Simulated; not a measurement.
**Be: 5 runs along one coordinate**

System: Be (P6₃/mmc, 2 atoms in the cell).
Method: DFT PBE, scalar-relativistic, plane waves, PAW, no spin polarisation.

The 5 runs differ only in the geometry, by a strain of the cell at fixed fractional positions. Against run 3, the strain is εxx = η and εyy = η. The structure derives from an entry of the Crystallography Open Database.

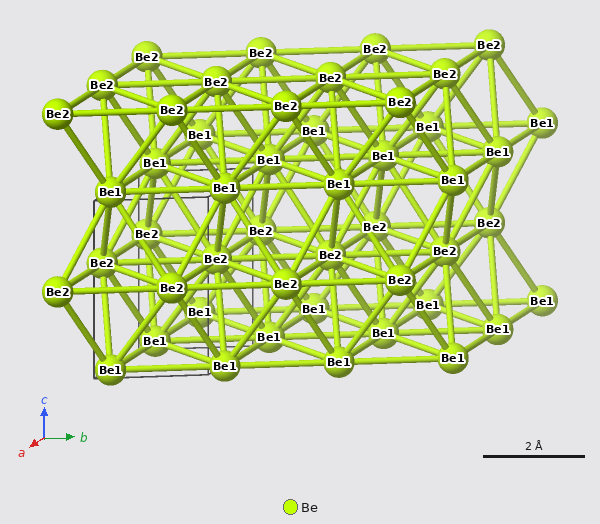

Figure 1. The structure of run 3 (ball-and-stick view of the cell of the calculation, repeated 3 × 4 × 2, seen slightly off an axis; atoms are numbered from 1 in the order of the input). An atom can appear more than once, as a periodic image.

## Input of run 3
```yaml
crystal:
  lattice:
    - [2.2995019849, 0.0, 0.0]
    - [-1.1497509925, 1.991427135, 0.0]
    - [0.0, 0.0, 3.6909225]
  atoms:
    - { symbol: Be, position: [0.3333333333, 0.6666666667, 0.25] }
    - { symbol: Be, position: [0.6666666667, 0.3333333333, 0.75] }
basis:
  ecutwfc: 420
kpoints:
  mp_grid: { grid: [24, 24, 14] }
hamiltonian:
  xc: pbe
scf:
  occupations: { method: gaussian, width: 0.15 }
output:
  forces: true
  stress: true
  eigenvalues: true
```

Command:
```bash
dft run input.yaml --threads 1 --pin off --max-ram 2560MiB --backend cpu --events-out ev --progress --plain --runs-dir out
```

Lattice vectors (Å) and fractional positions of run 3:
```
   2.299502    0.000000    0.000000
  -1.149751    1.991427    0.000000
   0.000000    0.000000    3.690923
Be  0.333333  0.666667  0.250000
Be  0.666667  0.333333  0.750000
```

Run 4 differs from it as follows:
```diff
-    - [2.2995019849, 0.0, 0.0]
-    - [-1.1497509925, 1.991427135, 0.0]
+    - [2.3569895345, 0.0, 0.0]
+    - [-1.1784947673, 2.0412128133, 0.0]
```

## Results, with one run withheld

| run | strain parameter η (%) | free energy per atom, from the lowest run given (meV) | pressure (GPa) |
| --- | --- | --- | --- |
| 1 | −5.0000 | 19.86 | 4.85 |
| 2 | −2.5000 | 0.00 | −2.09 |
| 3 | 0.0000 | 3.03 | −7.46 |
| 4 | 2.5000 | ? | ? |
| 5 | 5.0000 | 64.42 | −15.04 |

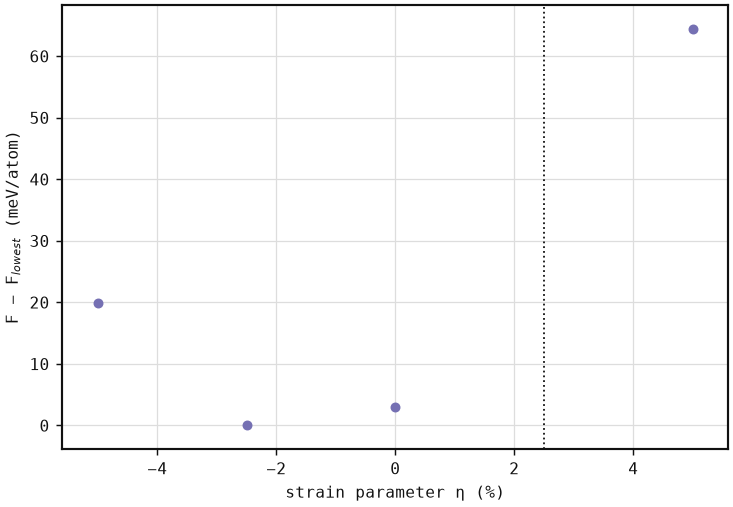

Figure 2. Free energy per atom of the runs given; the dotted line marks run 4.

Estimate the energy of run 4 from the others.

A quadratic polynomial in the coordinate, fitted to the 4 runs given, misses them by at most 0.97 meV per atom. With x = η + 0.6250, it reads F = 0.10761 + 2.5187 x + 1.5887 x² (meV per atom). At run 4 it gives 23.49 meV per atom, and the run itself gives 25.64. The fit has its minimum at η = −1.4177 %. The fit misses that run by 2.15 meV per atom.

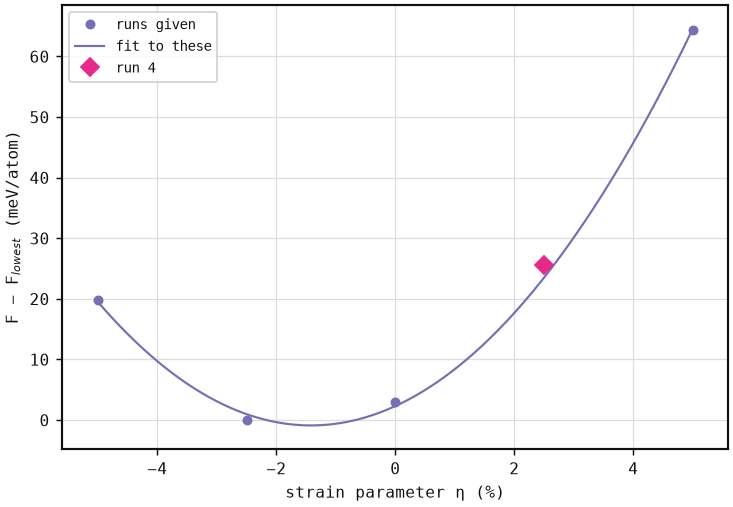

Figure 3. The fit and the withheld run.

## Output, shortened to warnings, some set-up lines, iterations and results (run 4)
```
Basis set: ecut = 420 eV, 313 PW (Γ), exchange–correlation on 32×32×50 points (8 copies of the dense FFT grid, shifted against one another)
Symmetry: 24 space group operations
k-points: 488 of 8064
Initial density: superposition of atomic densities (neutral atoms: chi_scale 0, normalization atom), corrected by the library's trained network
[...]
SCF iter   1: F=—  HF=-185.450095 eV  |F-HF|=—  |Δ(HF+E_count)|=         —  Δρ=6.78e-4  dr2=4.17e-5  ethr=1.77e-3  ⟨swp⟩=5.4  Hψ=25052  notcnv=0
SCF iter   2: F=—  HF=-185.450116 eV  |F-HF|=—  |Δ(HF+E_count)|=   2.08e-5  Δρ=4.11e-4  dr2=1.65e-5  ethr=1.04e-6  ⟨swp⟩=1.5  Hψ=7070  notcnv=0
SCF iter   3: F=-185.450110 eV  HF=-185.450110 eV  |F-HF|=1.35e-7  |Δ(HF+E_count)|=   6.29e-6  Δρ=1.86e-5  dr2=3.42e-8  ethr=4.13e-7  ⟨swp⟩=1.0  Hψ=2926  notcnv=0
SCF iter   4: F=-185.450110 eV  HF=-185.450110 eV  |F-HF|=1.62e-10  |Δ(HF+E_count)|=   1.55e-7  Δρ=2.58e-6  dr2=8.13e-10  ethr=8.54e-10  ⟨swp⟩=2.1  Hψ=3845  notcnv=0
SCF iter   5: F=-185.450110 eV  HF=-185.450110 eV  |F-HF|=1.36e-12  |Δ(HF+E_count)|=  1.50e-10  Δρ=5.74e-7  dr2=3.76e-11  ethr=2.03e-11  ⟨swp⟩=1.0  Hψ=2928  notcnv=0
SCF iter   6: F=-185.450110 eV  HF=-185.450110 eV  |F-HF|=2.84e-14  |Δ(HF+E_count)|=  6.25e-13  Δρ=2.35e-8  dr2=5.40e-14  ethr=1.00e-12  ⟨swp⟩=1.0  Hψ=7336  notcnv=0
SCF 1 converged in 6 iterations: F = -185.450110 eV  dr2 = 5.40e-14
SCF converged after 6 iterations
Free energy (F): -185.450110 eV
Harris-Foulkes:  -185.450110 eV  (|F-HF|=2.84e-14)
Internal energy: -185.447832 eV  (E = F + TS)
E sigma→0 (E₀):  -185.448971 eV
Entropy (-TS):   -0.002277 eV (-1.139 meV/atom)
Fermi energy:    7.066910 eV
--- Per-component energies (eV) ---
  E_band       = 9.470846
  E_kinetic    = 39.122559
  E_local      = 4.704363  (includes V_loc(G=0)·N_el)
  E_nonlocal   = 8.415202
  E_hartree    = 0.075496
  E_xc         = -38.498267
  E_vxc        = -40.234832  (∫ρ·V_xc dr)
  E_paw        = -118.950246  (= ΣΔE_a)
  E_vpaw       = -2.687438  (= ΣTr[D̂ρ^β])
  E_aug_tail   = -0.000001  (compensation charges beyond the density's cutoff)
  E_ewald      = -80.316939
  E_smearing   = -0.002277  (= −TS)
  E_closure    = -0.000000  (closes the sum)
  Σ components = -185.450110   (vs F -185.450110, Δ=0.00e0)
--- Forces (eV/Å), atoms counted from 1 ---
  atom   1  Be    -0.00000000     0.00000000     0.00000000
  atom   2  Be     0.00000000    -0.00000000     0.00000000
  max |Σ_I F_I| component: 7.40e-17 eV/Å
--- Stress (GPa, compression-positive) ---
      -11.568531      -0.000000      -0.000000
       -0.000000     -11.568531       0.000000
       -0.000000       0.000000     -11.988746
  P = ⅓ Tr σ = -11.7086 GPa (-117.086 kbar)
```

Cost: 5 timed runs behind this (PBE single point; inputs of 2 atoms) took 3.4 to 3.9 s of wall time each (median 3.6 s), on one thread of Arm Neoverse V1. The hosts were shared with other jobs. The program was a development build.
